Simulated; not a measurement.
# Magnons of GdRh₃B₂

GdRh₃B₂ (space group P6/mmm, No. 191), a = 5.403 Å and c = 3.112 Å. Magnons computed with PBEsol with a Hubbard term (U − J = 6.0 eV on Gd, a chosen value on which the result depends), from exchange couplings between the atomic moments.

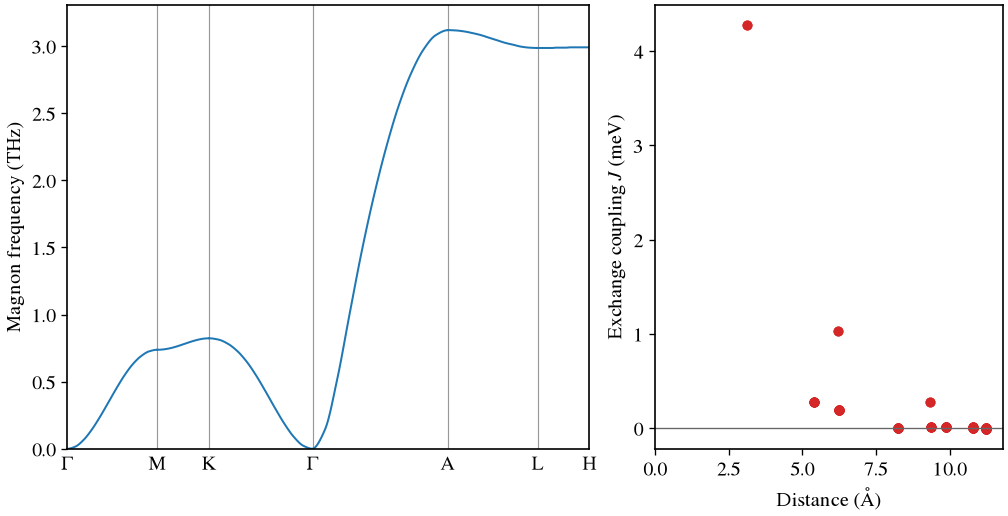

The order computed is ferromagnetic, with moments of 7.13 μB on Gd. Of the magnetic orders that were compared for this material it has the lowest energy; the real crystal may still order differently. The one branch reaches up to 3.12 THz, at A. From Γ towards M the lowest branch starts as the square of the wavevector, as it should in a ferromagnet; the stiffness in that direction is about 19 meV Å². The right-hand panel shows the strongest couplings. The largest, 4.3 meV between Gd atoms 3.11 Å apart, favours parallel moments. Energies are minus the sum of J e·e′ over all pairs, each counted twice, with unit vectors e. Spin–orbit coupling, which would open a small gap at Γ, and the damping by electron–hole excitations are left out. In a metal that damping can wash out the upper part of the spectrum.

The run (SCF, exchange couplings and bands, from a saved state, PBEsol+U, spin-polarised, GdB2Rh3, 6 atoms, k-mesh 10×10×14, cutoff 420 eV) took 13 min on 8 threads of Intel Xeon at 2.70GHz, shared host. The earlier runs whose files it reads are not counted.
